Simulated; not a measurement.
# LiH: what the settings do to the optical spectrum

How far do the settings move the optical read-outs of LiH? The cell comes from an older database entry, whose edges can differ from later determinations, mostly by under a per cent.

Main program and level: unnamed code; DFT, PBE, plane-wave PAW, default files, scalar-relativistic, independent-particle optical response without local fields.

The database entry behind the starting cell differs from later determinations by our own check (the deuteride, about 0.2 % short), so it need not match the best structure at ambient conditions.

In doubt: masses and optical values from hybrid runs of this build are listed as unsure, which bears on optical spectra.

### Step 1. The structure

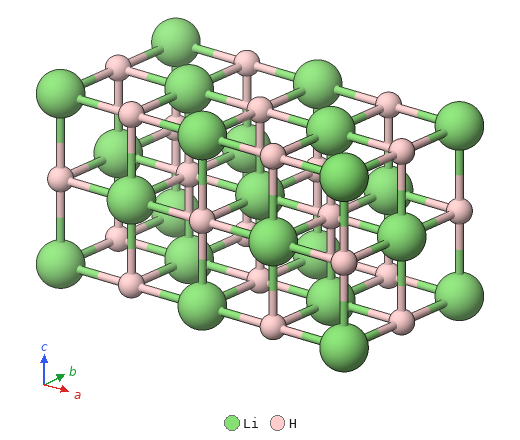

The starting structure, seen from a free direction (lithium green, hydrogen pink). 2×1×1 cells are drawn. This picture shows the conventional cell, with its axes. Some periodic images of atoms are drawn too.

### Step 2. Spectrum

The spectrum is a sum over vertical transitions between filled and empty bands at the fixed density, so many empty bands are needed.

The input, input.yaml:

```yaml
crystal:
  lattice:
    - [0.0, 2.03675, 2.03675]
    - [2.03675, 0.0, 2.03675]
    - [2.03675, 2.03675, 0.0]
  atoms:
    - { symbol: Li, position: [0.0, 0.0, 0.0] }
    - { symbol: H, position: [0.5, 0.5, 0.5] }
kpoints:
  mp_grid: { grid: [9, 9, 9] }
scf:
  occupations: { method: fixed }
hamiltonian:
  xc: pbe
  pseudopotentials: { kind: paw }
output:
  optics:
    e_range: [0, 20]
    de: 0.05
    sigma: 0.15
    nscf_kmesh: { grid: [12, 12, 12] }
    bands: { spectra_wanted_up_to: 20 }
```

Started as:

```console
$ dft run input.yaml --threads 4 --pin off --max-ram 8192MiB --backend cpu --events-out ev --progress --plain --runs-dir out
```

Numbers of over 12 decimals in the logs are rounded to 6 here.

The program printed:

```text
[...]
Crystal: 2 atoms, lattice volume = 16.898 Å³
Basis set: ecut = 420 eV, 331 PW (Γ)
Bands: 6, of which v1, the nominal top of the filled ones, is band 2 counted from 1 (1 counted from 0)
[...]
Space group: Fm-3m (ITA 225), of the structure as read, at distance tolerance 2.6e-5 Å
k-points: 35 of 729
[...]
preconditioner: auto → none  [insulator: Δε(μ)=3.287 eV  Ē_g=13.716 eV  n_scr=0 (ndim 8)  ℏωp=12.8 eV  f_vac=0.000  ε∞_Penn≈1.9]
[...]
SCF 1 converged in 6 iterations: F = -221.387405 eV  dr2 = 1.66e-12
[...]
SCF converged after 6 iterations
Free energy (F): -221.387405 eV
[...]
Fermi energy:    0.423636 eV
[...]
(head of the table of spectra)
# eps_inf(xx yy zz) = 4.350102 4.350102 4.350102
# eps_inf_bands = all
# eps_inf_summed_bands(xx yy zz) = 4.340491 4.340491 4.340491
# eps_inf_completed(xx yy zz) = 4.350102 4.350102 4.350102
# k_sum = mesh_cells
# eps2_relative_error = 0.0012
# eps_inf_relative_error = 0.0038
# f_sum_n_eff(xx yy zz) = 2.741357 2.741357 2.741357 of n_electrons = 4.000000
# f_sum_n_eff_momentum_only(xx yy zz) = 2.104498 2.104498 2.104498
# n_bands = 11
# n_bands_set_by = photon_energy
# valid_up_to_ev = 29.129469
# evaluated_top_ev = 81.900000
# all_electron_strengths = true
# band_completion = completed
# lanczos_steps = 4
# wanted_up_to_ev = 20.000000
# change_inside_cells = 0.0002 (estimated)
```

The job ended after 1.6 s (4 threads of Arm Neoverse V1, shared host; peak memory 0.43 GiB; 5.2 s of CPU time).

This step gave:

```
electronic dielectric constant ε∞, mean over x, y and z (by symmetry where fewer were run)                                                          : 4.350
absorption onset, first axis (α over 10⁴ cm⁻¹, or the direct gap if that lies higher)                                                               : 3.020 eV
main peak of Im epsilon, first axis                                                                                                                 : 7.109 eV
centre of weight of the strongest loss peak in the window                                                                                           : 14.89 eV
photocurrent from vertical transitions in a film 500 nm thick on a perfect mirror (two passes), AM1.5G, no front reflection, all carriers collected : 1.757 mA/cm²
least direct gap on the mesh                                                                                                                        : 3.020 eV
bands summed                                                                                                                                        : 11
spectra valid up to                                                                                                                                 : 29.13 eV
program's estimate of the k-sum error in Im epsilon                                                                                                 : 0.12 %
electrons in the f-sum                                                                                                                              : 2.741
```

The Im ε, any direction by photon energy; read off at these points:

```tsv
photon energy (eV)	Im ε, any direction
2	0
3	0.771
4	4.12
5	4.07
6	5.12
7	6.78
8	3.97
9	2.07
10	1.20
11	1.03
12	0.981
13	0.647
14	0.439
15	0.303
16	0.215
17	0.177
18	0.148
19	0.106
20	0.08
```

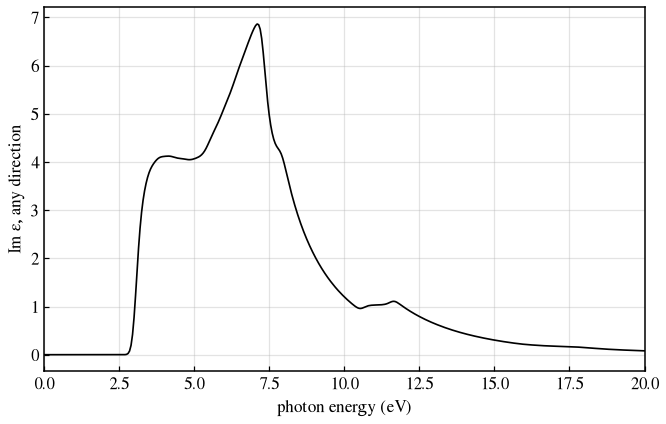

Im ε, any direction, plotted against photon energy.

The Im ε, any direction has its highest peak at 7.1 eV. 

### Step 3. Base functional on a coarse mesh, 9×9×9

A hybrid is affordable only on a coarse mesh and without interpolation, so the base functional is run as a yardstick in that way too.

input.yaml, the sections that differ from step 2:

```yaml
kpoints:
  mp_grid: { grid: [7, 7, 7] }
scf:
  occupations: { method: fixed }
  n_extra_bands: 12
output:
  optics:
    e_range: [0, 12]
    de: 0.05
    sigma: 0.2
    nscf_kmesh: { grid: [9, 9, 9] }
    kdotp_interpolation: "off"
    bands: scf
# crystal, hamiltonian: as in step 2
```

The program printed:

```text
[...]
Crystal: 2 atoms, lattice volume = 16.898 Å³
Basis set: ecut = 420 eV, 331 PW (Γ)
Bands: 14, of which v1, the nominal top of the filled ones, is band 2 counted from 1 (1 counted from 0)
[...]
k-points: 20 of 343
[...]
SCF 1 converged in 9 iterations: F = -221.387370 eV  dr2 = 5.96e-13
[...]
SCF converged after 9 iterations
Free energy (F): -221.387370 eV
[...]
Fermi energy:    0.374075 eV
[...]
(head of the table of spectra)
# eps_inf(xx yy zz) = 4.368217 4.368217 4.368217
# eps_inf_bands = summed_by_request
# eps_inf_summed_bands(xx yy zz) = 4.368217 4.368217 4.368217
# k_sum = mesh_points (output.optics.kdotp_interpolation: off)
# eps_inf_relative_error = 0.0083
# f_sum_n_eff(xx yy zz) = 2.907941 2.907941 2.907941 of n_electrons = 4.000000
# f_sum_n_eff_momentum_only(xx yy zz) = 2.147794 2.147794 2.147794
# n_bands = 14
# valid_up_to_ev = 34.705437
# evaluated_top_ev = 92.000000
# all_electron_strengths = true
```

Wall time 0.78 s (4 threads); peak memory 0.24 GiB; 2 s of CPU time.

Read-outs, printed or worked out from the files:

| Property | Result |
| --- | --- |
| electronic dielectric constant ε∞, mean over x, y and z (by symmetry where fewer were run) | 4.368 |
| least direct gap on the mesh | 3.300 eV |
| bands summed | 14 |
| spectra valid up to | 34.71 eV |
| electrons in the f-sum | 2.908 |

The sum runs over mesh points 0.30 Å⁻¹ apart with no interpolation, so peaks are partly noise of the mesh and static values carry its error.

The runs together. Table of Im ε by photon energy; read off at these points:

```tsv
photon energy (eV)	base run	base functional on a coarse mesh, 9×9×9
2.0	0	0
4.0	4.12	0.216
4.4	4.09	9.68
6.0	5.12	7.61
7.1	6.86	8.65
7.2	6.76	10.6
8.0	3.97	4.92
10.0	1.20	0.601
12.0	0.981	1.09
14.0	0.439	-
16.0	0.215	-
18.0	0.148	-
20.0	0.08	-
```

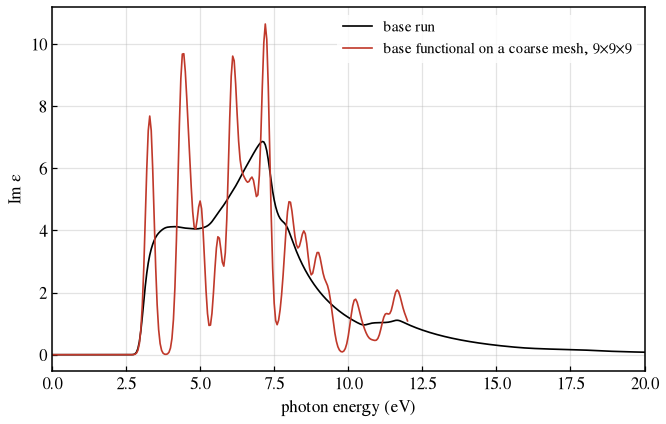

Im ε against photon energy.

ε∞ goes from 4.35 to 4.37 and the least direct gap goes from 3.02 to 3.30 eV, in 48 % of the base run's time. The lines are 0.2 eV wide here and 0.15 eV there, which moves peaks by itself. This run lacks the estimate for the higher bands; the summed bands alone gave 4.34 in the other.

### Step 4. Hybrid HSE06

With a share of exact exchange the empty bands move up; the electron-hole attraction is still left out at this level.

This step: DFT, HSE06, plane-wave PAW, default files, scalar-relativistic, independent-particle optical response without local fields.

input.yaml: that of step 3 with these lines changed.

```diff
@@ -14,3 +14,3 @@
 hamiltonian:
-  xc: pbe
+  xc: hse06
   pseudopotentials: { kind: paw }
@@ -22,3 +22,2 @@
     nscf_kmesh: { grid: [9, 9, 9] }
-    kdotp_interpolation: "off"
     bands: scf
```

The program printed:

```text
[...]
Crystal: 2 atoms, lattice volume = 16.898 Å³
Basis set: ecut = 420 eV, 331 PW (Γ)
Bands: 14, of which v1, the nominal top of the filled ones, is band 2 counted from 1 (1 counted from 0)
[...]
k-points: 20 of 343
[...]
SCF 3 converged in 4 iterations: F = -221.531702 eV  dr2 = 9.21e-12
[...]
Free energy (F): -221.531702 eV
[...]
Fermi energy:    -0.319207 eV
[...]
(head of the table of spectra)
# eps_inf(xx yy zz) = 3.589074 3.589074 3.589074
# eps_inf_bands = summed_by_request
# eps_inf_summed_bands(xx yy zz) = 3.589074 3.589074 3.589074
# k_sum = mesh_points (a hybrid's exchange is known at the k-points alone)
# f_sum_n_eff(xx yy zz) = 3.210277 3.210277 3.210277 of n_electrons = 4.000000
# f_sum_n_eff_momentum_only(xx yy zz) = 1.900798 1.900798 1.900798
# n_bands = 14
# valid_up_to_ev = 32.391287
# evaluated_top_ev = 96.800000
# all_electron_strengths = true
```

Run time: 1.8 min. Hardware: 4 threads; peak memory 0.55 GiB.

Numbers from this step:

| Property | Result |
| --- | --- |
| electronic dielectric constant ε∞, mean over x, y and z (by symmetry where fewer were run) | 3.589 |
| least direct gap on the mesh | 4.296 eV |
| spectra valid up to | 32.39 eV |
| electrons in the f-sum | 3.210 |

The sum runs over mesh points 0.30 Å⁻¹ apart with no interpolation, so peaks are partly noise of the mesh and static values carry its error.

The Im ε has structure finer than the step of the table below, so its rows give means over 0.5 eV, whole bins alone (the curve runs from 0 to 12 eV). Peaks (eV: height): yardstick 3.30: 7.68, 4.45: 9.69, 6.10: 9.61, 7.20: 10.6, 8.00: 4.92, 10.25: 1.79, 11.65: 2.08; hybrid HSE06 4.30: 5.93, 5.50: 8.69, 6.10: 4.42, 7.25: 8.83, 8.45: 10.1, 9.25: 4.97, 9.80: 4.13.

The runs together. Table of Im ε by photon energy; means over each step:

```tsv
photon energy (eV)	yardstick	hybrid HSE06
2.5	3.2e-4	0
3.0	1.98	0
3.5	3.47	2.8e-4
4.0	1.06	1.57
4.5	7.71	2.63
5.0	3.89	0.567
5.5	2.45	6.89
6.0	6.61	3.70
6.5	5.97	1.84
7.0	7.13	4.24
7.5	3.48	6.20
8.0	3.97	5.01
8.5	3.49	6.61
9.0	2.87	2.21
9.5	1.12	3.70
10.0	0.782	3.27
10.5	1.05	2.19
11.0	0.702	0.660
11.5	1.65	1.01
```

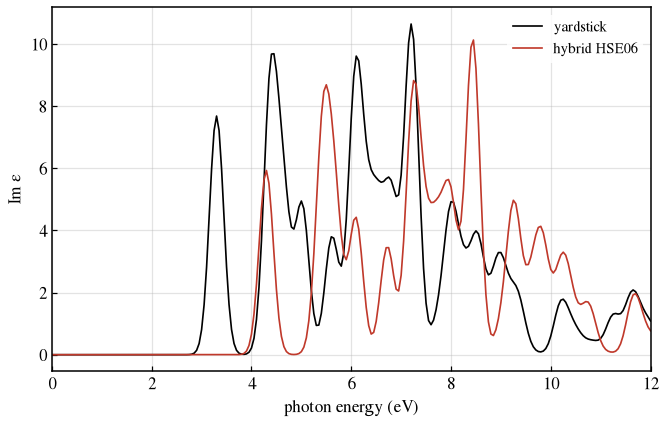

Im ε against photon energy.

Against “base functional on a coarse mesh, 9×9×9”: ε∞ goes from 4.37 to 3.59 and the least direct gap goes from 3.30 to 4.30 eV, at 140 times that run's time.

### Step 5. Functional LDA

Another local or semilocal functional on the same cell shows how much of the result is the choice of functional.

This step: DFT, LDA, plane-wave PAW, default files, scalar-relativistic, independent-particle optical response without local fields.

The input, input.yaml:

```yaml
crystal:
  lattice:
    - [0.0, 2.03675, 2.03675]
    - [2.03675, 0.0, 2.03675]
    - [2.03675, 2.03675, 0.0]
  atoms:
    - { symbol: Li, position: [0.0, 0.0, 0.0] }
    - { symbol: H, position: [0.5, 0.5, 0.5] }
kpoints:
  mp_grid: { grid: [9, 9, 9] }
scf:
  occupations: { method: fixed }
hamiltonian:
  xc: lda
  pseudopotentials: { kind: paw }
output:
  optics:
    e_range: [0, 20]
    de: 0.05
    sigma: 0.15
    nscf_kmesh: { grid: [12, 12, 12] }
    bands: { spectra_wanted_up_to: 20 }
```

The program printed:

```text
[...]
Crystal: 2 atoms, lattice volume = 16.898 Å³
Basis set: ecut = 420 eV, 331 PW (Γ)
Bands: 6, of which v1, the nominal top of the filled ones, is band 2 counted from 1 (1 counted from 0)
[...]
k-points: 35 of 729
[...]
SCF 1 converged in 6 iterations: F = -218.187050 eV  dr2 = 4.40e-13
[...]
SCF converged after 6 iterations
Free energy (F): -218.187050 eV
[...]
Fermi energy:    0.400025 eV
[...]
(head of the table of spectra)
# eps_inf(xx yy zz) = 4.838056 4.838056 4.838056
# eps_inf_bands = all
# eps_inf_summed_bands(xx yy zz) = 4.828492 4.828492 4.828492
# eps_inf_completed(xx yy zz) = 4.838056 4.838056 4.838056
# k_sum = mesh_cells
# eps2_relative_error = 0.0014
# eps_inf_relative_error = 0.0038
# f_sum_n_eff(xx yy zz) = 2.767986 2.767986 2.767986 of n_electrons = 4.000000
# f_sum_n_eff_momentum_only(xx yy zz) = 2.120084 2.120084 2.120084
# n_bands = 11
# n_bands_set_by = photon_energy
# valid_up_to_ev = 28.963707
# evaluated_top_ev = 80.700000
# all_electron_strengths = true
# band_completion = completed
# lanczos_steps = 4
# wanted_up_to_ev = 20.000000
# change_inside_cells = 0.0002 (estimated)
```

It took 1.7 s on 4 threads; peak memory 0.43 GiB; 5.3 s of CPU time.

This step gave:

* electronic dielectric constant ε∞, mean over x, y and z (by symmetry where fewer were run): 4.838
* absorption onset, first axis (α over 10⁴ cm⁻¹, or the direct gap if that lies higher): 2.656 eV
* main peak of Im epsilon, first axis: 6.954 eV
* centre of weight of the strongest loss peak in the window: 14.74 eV
* photocurrent from vertical transitions in a film 500 nm thick on a perfect mirror (two passes), AM1.5G, no front reflection, all carriers collected: 4.438 mA/cm²
* least direct gap on the mesh: 2.656 eV
* bands summed: 11
* spectra valid up to: 28.96 eV
* program's estimate of the k-sum error in Im epsilon: 0.14 %
* electrons in the f-sum: 2.768

The runs together. Im ε against photon energy; read off at these points:

```tsv
photon energy (eV)	base run	functional LDA
2	0	0
3	0.771	3.96
4	4.12	4.48
5	4.07	4.43
6	5.12	5.58
7	6.78	6.79
8	3.97	3.48
9	2.07	1.85
10	1.20	1.09
11	1.03	1.06
12	0.981	0.874
13	0.647	0.585
14	0.439	0.401
15	0.303	0.279
16	0.215	0.204
17	0.177	0.174
18	0.148	0.140
19	0.106	0.104
20	0.08	0.0810
```

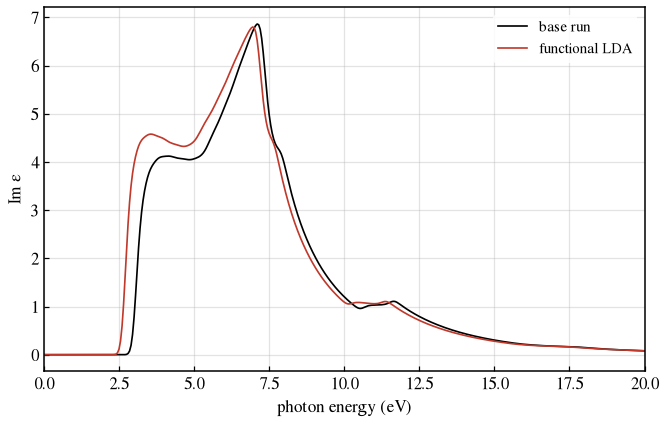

Im ε, plotted against photon energy.

ε∞ goes from 4.35 to 4.84, the least direct gap goes from 3.02 to 2.66 eV, the onset goes from 3.02 to 2.66 eV and the main peak goes from 7.11 to 6.95 eV, at about the same cost.

### Step 6. Functional r2SCAN

r2SCAN is a meta-GGA; through the kinetic-energy density it tends to open gaps somewhat over a GGA.

This step: DFT, r2SCAN, plane-wave PAW, default files, scalar-relativistic, independent-particle optical response without local fields.

input.yaml: that of step 5 with these lines changed.

```diff
@@ -13,3 +13,3 @@
 hamiltonian:
-  xc: lda
+  xc: r2scan
   pseudopotentials: { kind: paw }
```

The program printed:

```text
[...]
Crystal: 2 atoms, lattice volume = 16.898 Å³
Basis set: ecut = 500 eV, 411 PW (Γ), exchange–correlation on 96×96×96 points (64 copies of the dense FFT grid, shifted against one another)
Bands: 6, of which v1, the nominal top of the filled ones, is band 2 counted from 1 (1 counted from 0)
[...]
k-points: 35 of 729
[...]
SCF 1 converged in 9 iterations: F = -222.011639 eV  dr2 = 1.96e-13
[...]
SCF converged after 9 iterations
Free energy (F): -222.011639 eV
[...]
Fermi energy:    0.138454 eV
[...]
(head of the table of spectra)
# eps_inf(xx yy zz) = 3.744878 3.744878 3.744878
# eps_inf_bands = all
# eps_inf_summed_bands(xx yy zz) = 3.735515 3.735515 3.735515
# eps_inf_completed(xx yy zz) = 3.744878 3.744878 3.744878
# k_sum = mesh_cells
# eps2_relative_error = 0.0010
# eps_inf_relative_error = 0.0038
# f_sum_n_eff(xx yy zz) = 2.844970 2.844970 2.844970 of n_electrons = 4.000000
# f_sum_n_eff_momentum_only(xx yy zz) = 2.012027 2.012027 2.012027
# n_bands = 11
# n_bands_set_by = photon_energy
# valid_up_to_ev = 30.388996
# evaluated_top_ev = 85.250000
# all_electron_strengths = true
# band_completion = completed
# lanczos_steps = 4
# wanted_up_to_ev = 20.000000
# change_inside_cells = 0.0001 (estimated)
```

Elapsed: 2.6 s, on 4 threads; peak memory 0.44 GiB.

Read-outs, printed or worked out from the files:

```
electronic dielectric constant ε∞, mean over x, y and z (by symmetry where fewer were run)                                                          : 3.745
absorption onset, first axis (α over 10⁴ cm⁻¹, or the direct gap if that lies higher)                                                               : 3.659 eV
main peak of Im epsilon, first axis                                                                                                                 : 7.717 eV
centre of weight of the strongest loss peak in the window                                                                                           : 15.69 eV
photocurrent from vertical transitions in a film 500 nm thick on a perfect mirror (two passes), AM1.5G, no front reflection, all carriers collected : 0.2262 mA/cm²
least direct gap on the mesh                                                                                                                        : 3.659 eV
spectra valid up to                                                                                                                                 : 30.39 eV
program's estimate of the k-sum error in Im epsilon                                                                                                 : 0.1 %
electrons in the f-sum                                                                                                                              : 2.845
```

(Part 1 of 2 ends here.)

[Logs are printed without paths, hosts, clocks, repeated set-up lines and the standing remarks that a program may print on its own settings, such as how far it seeks lower states.]

[Hosts, paths, dates, database ids (printed as entryN), source tags and the programs' standing remarks are cut or masked in the printed files.]
